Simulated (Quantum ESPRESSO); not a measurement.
# Counting the atoms in a cell of LaPt

LaPt, orthorhombic, space group Cmcm (No. 63), with a = 3.943 Å, b = 11.000 Å and c = 4.490 Å. This is the relaxed structure, by PBEsol in Quantum ESPRESSO.

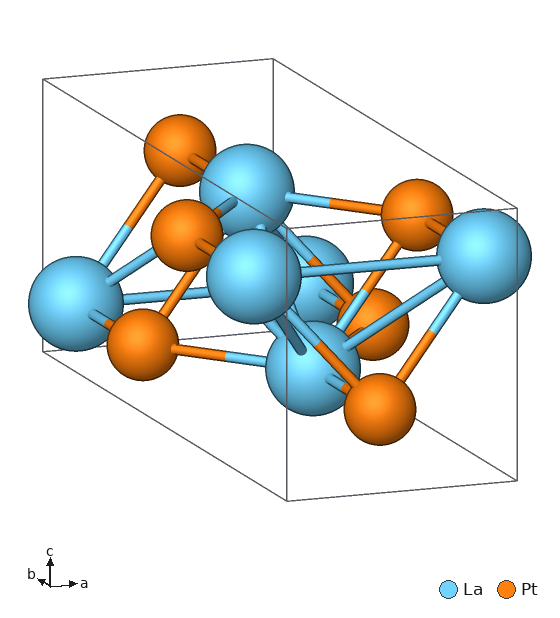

An atom on a face belongs half to this cell, one on an edge a quarter and one at a corner an eighth, since the neighbouring cells share it. That gives:

| element | place | drawn | share of each | atoms |
| --- | --- | --- | --- | --- |
| La | on a face | 4 | 1/2 | 2 |
| La | inside | 2 | 1 | 2 |
| Pt | on a face | 4 | 1/2 | 2 |
| Pt | inside | 2 | 1 | 2 |

So the cell holds 4 La and 4 Pt, which is four formula units of LaPt.

Its volume is 194.73 Å³ and the atoms in it weigh 1335.96 u, so the density is 1335.96 × 1.6605 / 194.73 = 11.39 g/cm³.

The run says nothing on whether this crystal structure is the stable one.

Measured cost: 14 min on 4 MPI ranks of Arm Neoverse V1, shared host (Quantum ESPRESSO's pw.x, cell relaxation, PBEsol, LaPt, 4 atoms, k-mesh 8×8×6, cutoff 612.3 eV).

[This study's Quantum ESPRESSO runs used version 7.5.]
